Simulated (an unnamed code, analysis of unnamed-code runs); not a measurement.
# Does V_K go to the (111) surface of K2Te?, part 3 of 3

Question: does neutral V_K prefer the (111) surface of K2Te or the inside, and by how much? The same defect is put at one site in each of several layers from the top towards the middle of one slab. Model: a cell of 36 host atoms with 1 K taken out.

unnamed code; plane-wave PAW DFT, PBE; a slab with vacuum, neutral defects.

So far. Step 2 (The clean slab): On a dense mesh the slab's energy differs by under 1 meV an atom, so the sampling is kept; the layers are compared at one sampling, where most of this error should cancel, which was not tested. Step 3 (Does the supercell reconstruct?): Atoms end at most 0.01 Å from the small cell's positions, so the small cell's structure is at least a local minimum.

### Step 5. Energies and states

Level of this step: plane-wave PAW DFT, PBE, periodic cell with vacuum; single point of a neutral defect in a slab on the structure relaxed with PBE (unnamed code).

Single points on the relaxed structures give the energies, all at one sampling, and show where the defect's states lie.

File layer1_M1.point.pbe/input.yaml:

```yaml
crystal:
  lattice:
    - [11.571628, 0.0, 0.0]
    - [5.785814, 10.021324, 0.0]
    - [0.0, 0.0, 25.0]
  atoms:
    - { symbol: K, position: [0.16689436, 0.16674594, 0.35797441] }
    - { symbol: K, position: [1.058e-05, -0.00049053, 0.55138155] }
[... 1 atom line left out ...]
    - { symbol: K, position: [0.1735456, 0.17213572, 0.64624535] }
[... 8 atom lines left out ...]
    - { symbol: K, position: [0.17360962, 0.65329443, 0.64618549] }
[... 1 atom line left out ...]
    - { symbol: Te, position: [-0.01539036, 0.50736783, 0.68907622] }
[... 6 atom lines left out ...]
    - { symbol: K, position: [0.65417044, 0.17276023, 0.64630525] }
[... 1 atom line left out ...]
    - { symbol: Te, position: [0.50812979, -0.01563882, 0.68912298] }
[... 8 atom lines left out ...]
    - { symbol: Te, position: [0.50787921, 0.50745501, 0.68952339] }
[... 1 atom line left out ...]
    - { symbol: Te, position: [0.66677852, 0.6660043, 0.49695377] }
basis:
  ecutwfc: 420
  xc_grid: 2
hamiltonian:
  xc: pbe
kpoints:
  mp_grid: { grid: [2, 2, 1] }
magnetization:
  spin_polarized: true
  initial_magnetization: 1
  spin_locking: { lock_magnetization: hard }
scf:
  occupations: { method: fermi_dirac, width: 0.01 }
  max_iter: 100
output:
  forces: true
  eigenvalues: true
  eigenstates: { localisation: true }
  populations: true
  efg: {}
  write_density: true
  write_potential: true
  volumetric_format: npy
checkpoint:
  write: "../layer1_M1.point.pbe.run"
  compress: false
  write_wavefunctions: false
  write_every: 100000
```

Command:

```console
dft run input.yaml --threads 8 --pin off --max-ram 15073MiB --backend cpu --events-out ev --progress --plain --runs-dir out
```

Numbers of over 12 decimals in the logs are rounded to 6 here.

The log of the run:

```text
[...]
Te: output.efg is read without spin–orbit coupling, which moves field gradients at and beside such atoms by some per cent and up to a factor of two; PAW files take it under magnetization.noncollinear and magnetization.spin_orbit
[...]
Crystal: 35 atoms, lattice volume = 2899.076 Å³
Basis set: ecut = 420 eV, 56585 PW (Γ), exchange–correlation on 160×160×360 points (8 copies of the dense FFT grid, shifted against one another)
Bands: 240, of which v1, the nominal top of the filled ones, is band 200 counted from 1 (199 counted from 0)
Symmetry: 1 space group operations
[...]
k-points: 4
[...]
Starting moments: Σ|m| = 1 μB on 35 of 35 sites
[...]
SCF iter   1: F=—  HF=-119171.102370 eV  |F-HF|=—  |Δ(HF+E_count)|=         —  Δρ=7.80e-3 (↑7.80e-3 ↓7.30e-3)  dr2=2.95e1  dr2_m=5.10e-2  M=1.000 μB ∫|m|=1.028 μB  β_m=0.30  ethr=3.10e-3  ⟨swp⟩=7.8  Hψ=8674  notcnv=0  defer=151
[...]
SCF iter  41: F=-119161.428078 eV  HF=-119161.428078 eV  |F-HF|=1.14e-9  |Δ(HF+E_count)|=  2.91e-11  Δρ=1.32e-7 (↑3.81e-8 ↓1.32e-7)  dr2=2.59e-9  dr2_m=1.41e-10  M=1.000 μB ∫|m|=1.061 μB  ethr=2.14e-12  ⟨swp⟩=8.1  Hψ=9219  notcnv=0
SCF 1 converged in 41 iterations: F = -119161.428078 eV  dr2 = 2.59e-9
[...]
at 1 of the mixer's solves, the last at iteration 23, it left a direction of its history that read negative out of its fit and stepped the other way along it
WARN: The output density's exchange-correlation potential varies sharply where the density is thin. Do not read a vacuum level from v_tot or v_xc, or from such a field of the output density. [...]
SCF converged after 41 iterations
[...]
Magnetization: 1.0000 μB (200.0000 up, 199.0000 down)
Absolute magnetization: 1.0642 μB (∫|ρ↑−ρ↓|, with the PAW one-centre terms)
[...]
Per-site moments (μB) at R_I (Å): [(-1.0606751762305067e-5, 1.468346), (2.7607191907338e-5, 1.465835), (1.63611017546953e-5, 1.465933), [... 32 left out ...]
Free energy (F): -119161.428078 eV
[...]
Internal energy: -119161.421410 eV  (E = F + TS)
E sigma→0 (E₀):  -119161.424744 eV
Entropy (-TS):   -0.006668 eV (-0.191 meV/atom)
Fermi energy:    -0.148661 (↑ 0.865055, ↓ -0.148784) eV
[...]
--- Forces (eV/Å), atoms counted from 1 ---
  atom   1  K     -0.00480310    -0.00298709    -0.00181247
  atom   2  K      0.00325647     0.00238426     0.01742072
  [... 1 atom left out ...]
  atom   4  K      0.00190102     0.00780954     0.00280236
  [... 6 atoms left out ...]
  atom  11  K     -0.00746486    -0.00173903    -0.00472058
  [... 1 atom left out ...]
  atom  13  K     -0.00324653    -0.00049235     0.01008361
  [... 1 atom left out ...]
  atom  15  Te    -0.01894596     0.00845109    -0.00308691
  [... 4 atoms left out ...]
  atom  20  K     -0.00128211     0.00108520    -0.00512288
  [... 1 atom left out ...]
  atom  22  K     -0.00212908     0.00271598     0.00391329
  [... 1 atom left out ...]
  atom  24  Te    -0.00287786    -0.02288738    -0.00560855
  [... 3 atoms left out ...]
  atom  28  K     -0.00222693    -0.00090291     0.00414500
  atom  29  K      0.00607952    -0.00004362    -0.00589543
  [... 3 atoms left out ...]
  atom  33  Te     0.02167074     0.00873478    -0.01005041
  [... 2 atoms left out ...]
  max |Σ_I F_I| component: 9.14e-6 eV/Å
--- PAW observables at the nuclei: V_zz in 10²¹ V/m², potentials from the cell's mean, atoms counted from 1 ---
  [... 6 lines on atoms farther from the defect left out ...]
  atom   4  K  V_zz =    -0.472825   η = 0.7547   by run symmetry: allowed
            electrostatic potential = -2058.812612 V   contact ρ = 34768.098766 e/Å³   contact ρ_s (e/Å³): all electrons -0.028823, valence -0.027957
  [... 12 lines on atoms farther from the defect left out ...]
  atom  11  K  V_zz =    +2.369769   η = 0.2939   by run symmetry: allowed
[...]
atom  13  K  V_zz =    -0.475402   η = 0.7863   by run symmetry: allowed
[...]
atom  15  Te V_zz =   +25.588369   η = 0.0769   by run symmetry: allowed
[...]
atom  20  K  V_zz =    +2.370174   η = 0.3134   by run symmetry: allowed
[...]
atom  22  K  V_zz =    -0.484745   η = 0.7610   by run symmetry: allowed
[...]
atom  24  Te V_zz =   +25.219041   η = 0.0728   by run symmetry: allowed
[...]
atom  28  K  V_zz =    -0.196150   η = 0.9920   by run symmetry: allowed
[...]
atom  29  K  V_zz =    +2.368081   η = 0.2962   by run symmetry: allowed
[...]
atom  33  Te V_zz =   +25.538208   η = 0.0716   by run symmetry: allowed
[...]
--- Band table (eV; the first three rows and the last of 8) ---
[...]
[... further k-points left out ...]
--- Löwdin populations: 35 sites ---
  site symbol       q [e]    m [muB]
     0      K      8.3643    -0.0001
     1      K      8.3635    -0.0002
  [... 1 atom left out ...]
     3      K      8.3442    -0.0022
  [... 6 atoms left out ...]
    10      K      8.2888    -0.0023
  [... 1 atom left out ...]
    12      K      8.3441    -0.0022
  [... 1 atom left out ...]
    14     Te     17.0266     0.3260
  [... 4 atoms left out ...]
    19      K      8.2889    -0.0024
  [... 1 atom left out ...]
    21      K      8.3441    -0.0022
  [... 1 atom left out ...]
    23     Te     17.0292     0.3219
  [... 3 atoms left out ...]
    27      K      8.3611    -0.0009
    28      K      8.2887    -0.0023
  [... 3 atoms left out ...]
    32     Te     17.0267     0.3257
  [... 2 atoms left out ...]
  spilling = 0.003478 (of n_electrons = 399.000000)
```

The job ended after 5.2 min (8 threads of Arm Neoverse V1, shared host; peak memory 11 GiB).

The column dr2 measures how far the density is from self-consistency, as an energy; F and HF (Harris–Foulkes) agree once it is small.

States next to the filling edge at the first k-point, on the run's own zero (eigenstates.tsv). The participation number counts the atoms that a state is spread over, of 35; bands count from 0.

| spin | band | energy (eV) | occupation | participation | largest share on | share |
| --- | --- | --- | --- | --- | --- | --- |
| down | 192 | -0.253 | 1.00 | 4.9 | Te34 | 0.38 |
| down | 193 | -0.252 | 1.00 | 4.9 | Te16 | 0.33 |
| down | 194 | -0.252 | 1.00 | 5.1 | Te16 | 0.31 |
| down | 195 | -0.233 | 1.00 | 4.6 | Te34 | 0.42 |
| down | 196 | -0.231 | 1.00 | 4.5 | Te16 | 0.37 |
| down | 197 | -0.198 | 0.99 | 4.3 | Te6 | 0.43 |
| down | 198 | -0.131 | 0.15 | 2.9 | Te24 | 0.55 |
| down | 199 | -0.131 | 0.14 | 2.9 | Te33 | 0.42 |
| down | 200 | 1.929 | 0.00 | 23.6 | K14 | 0.08 |
| down | 201 | 2.312 | 0.00 | 15.7 | K11 | 0.12 |
| down | 202 | 2.837 | 0.00 | 19.6 | K11 | 0.09 |
| up | 194 | -0.254 | 1.00 | 4.8 | Te34 | 0.38 |
| up | 195 | -0.253 | 1.00 | 4.5 | Te16 | 0.36 |
| up | 196 | -0.253 | 1.00 | 4.6 | Te16 | 0.29 |
| up | 197 | -0.239 | 1.00 | 3.7 | Te34 | 0.48 |
| up | 198 | -0.238 | 1.00 | 3.7 | Te16 | 0.40 |
| up | 199 | -0.207 | 1.00 | 4.2 | Te6 | 0.42 |
| up | 200 | 1.925 | 0.00 | 24.0 | K14 | 0.08 |
| up | 201 | 2.303 | 0.00 | 16.0 | K11 | 0.11 |
| up | 202 | 2.834 | 0.00 | 19.6 | K11 | 0.09 |
| up | 203 | 3.003 | 0.00 | 27.6 | K3 | 0.05 |
| up | 204 | 3.005 | 0.00 | 27.9 | K3 | 0.05 |

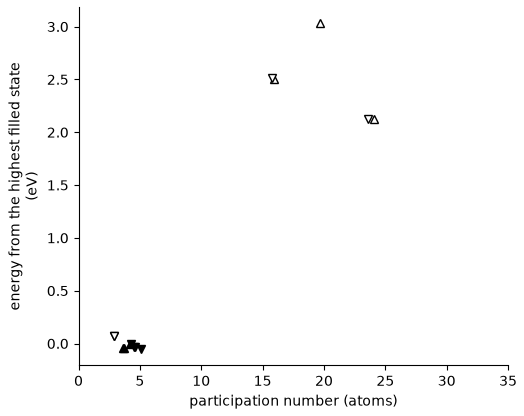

States next to the filling edge at the first k-point: energy against spread. Filled marks are occupied, open marks empty; triangles up and down are the spins.

Valence electrons by atom (Löwdin), nearest atoms first, with the excess over far atoms of the same element, which can also hold differences between inequivalent host sites (the log counts sites from 0):

```
atom  distance from the centre (Å)  electrons  excess
Te24                          3.69     17.029  -0.166
Te33                          3.69     17.027  -0.168
Te15                          3.69     17.027  -0.168
 K22                          3.92      8.344   0.001
 K13                          3.92      8.344   0.001
  K4                          3.93      8.344   0.001
 K11                          5.78      8.289  -0.054
 K29                          5.78      8.289  -0.054
```

The largest moments in the atoms' spheres: Te15 0.21, Te33 0.21, Te24 0.21, K31 0.02, Te6 0.01, Te8 0.00 μB.

Contact couplings A = (2/3) μ0 ge μB gN μN ρs / (2S h), for each element's most abundant magnetic isotope:

| atom | isotope | distance from the centre (Å) | contact spin density (e/Å³) | A (MHz) |
| --- | --- | --- | --- | --- |
| Te15 | 125Te | 3.69 | -0.511 | 107.7 |
| Te33 | 125Te | 3.69 | -0.510 | 107.4 |
| Te24 | 125Te | 3.69 | -0.503 | 106.0 |
| Te6 | 125Te | 6.76 | -0.0335 | 7.1 |
| Te35 | 125Te | 8.97 | -0.0266 | 5.6 |
| K31 | 39K | 7.13 | -0.101 | -3.1 |
| Te8 | 125Te | 6.76 | -0.0147 | 3.1 |
| Te17 | 125Te | 6.76 | -0.0146 | 3.1 |
| Te26 | 125Te | 6.76 | -0.0146 | 3.1 |
| K20 | 39K | 5.79 | -0.0362 | -1.1 |

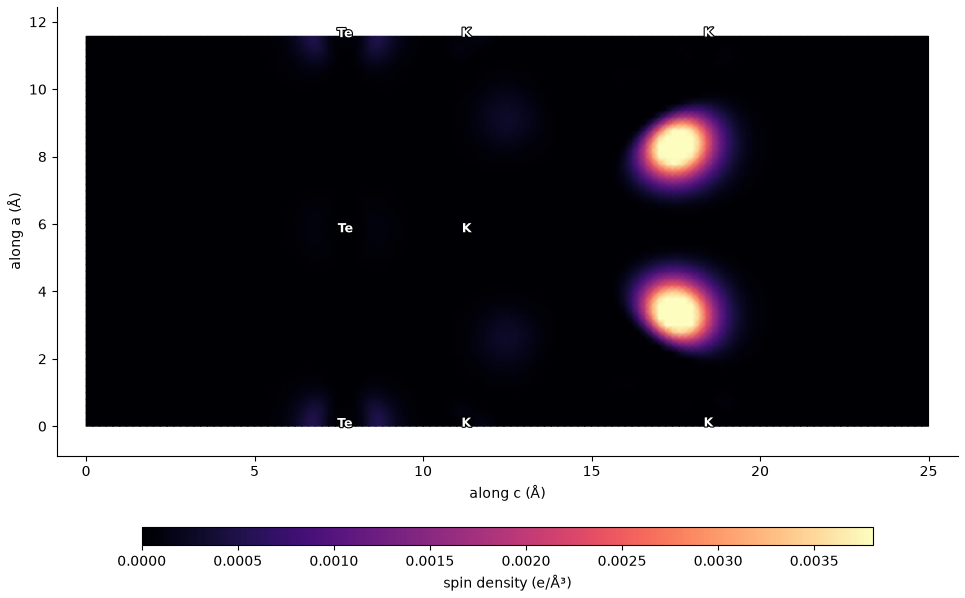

Spin density in the ca plane at fractional y = 0.333, through the centre, with atoms of K and Te within 0.45 Å of it.

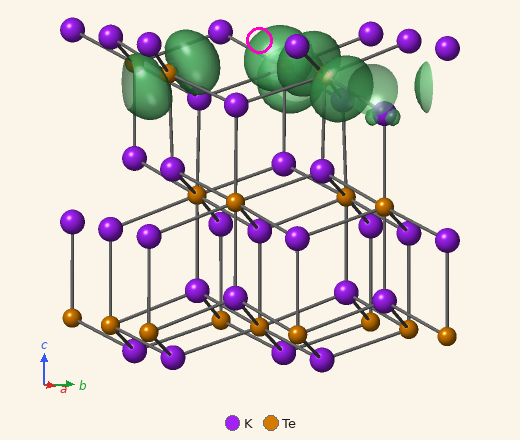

Surface of spin density = 0.0066 e/Å³, which holds about 70 % of the integral of its size. A ring marks the centre wherever it is empty. Bonds to atoms that aren't drawn are left out.

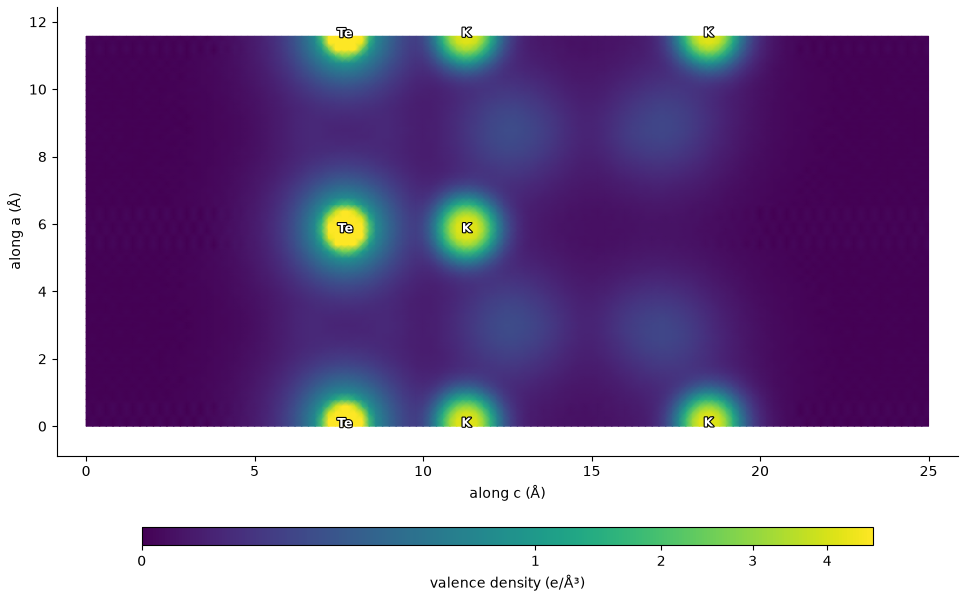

Valence density in the ca plane at fractional y = 0.333, through the centre, with atoms of K and Te within 0.45 Å of it. It is the smooth field of the valence electrons, not physical close to the nuclei. The colour scale is stretched toward low values.

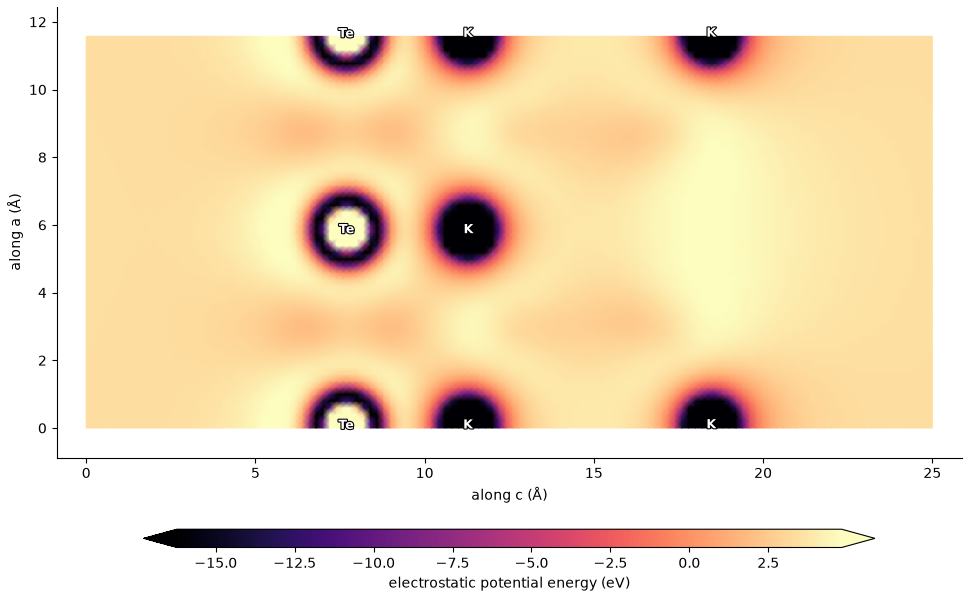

Electrostatic potential energy in the ca plane at fractional y = 0.333, through the centre, with atoms of K and Te within 0.45 Å of it. With pseudopotentials it is smooth inside the atoms' cores, unlike the true potential.

Against the clean slab and K (bcc):

| layer | depth (Å) | total moment (μB) | formation energy (eV) | against the deepest layer (eV) |
| --- | --- | --- | --- | --- |
| 1 | 0.00 | 1 | 2.40 | -0.14 |
| 3 | 4.69 | 1 | 2.54 | 0.00 |

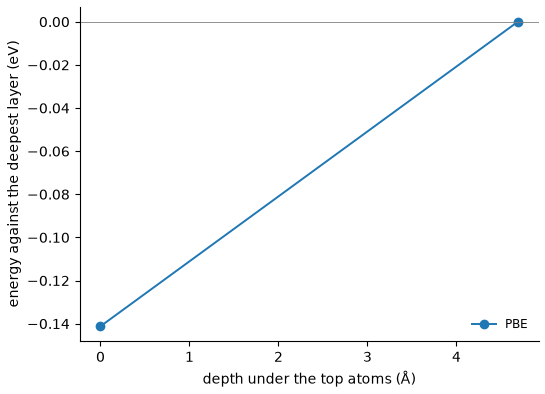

Lowest energy of the defect in each layer, against the deepest one.

### Step 6. Outcome

```
highest less deepest of the layers obtained (PBE)   : -0.14 eV
layer of the lowest energy (PBE), of those obtained : 1
```

Under PBE V_K is 0.14 eV lower in layer 1 than in layer 3, 4.7 Å down. No energy was obtained for layer 2, so the series is incomplete and doesn't tell where the defect goes. The clean slab's gap at this sampling is 2.08 eV. Not obtained: relaxation, layer 2 at 1 μB (not converged). Limits: neutral states alone; one site a layer, which need not be the same crystallographic site in every layer, at most four layers; one defect on one side of the slab, 11.6 Å from its images and with no dipole correction; the deepest layer of so thin a slab is not yet bulk, and the thickness was not varied; the in-plane lattice is the database's, not relaxed here; no adsorbates, no temperature.

[Logs are printed without paths, hosts, clocks, repeated set-up lines and the standing remarks that a program may print on its own settings, such as how far it seeks lower states.]

[Hosts, paths, dates, database ids (printed as entryN), source tags and the programs' standing remarks are cut or masked in the printed files.]

[Maps of the electrostatic potential energy from the unnamed code leave out the sawtooth potential of an applied field or a dipole correction, so their vacuum need not be flat.]
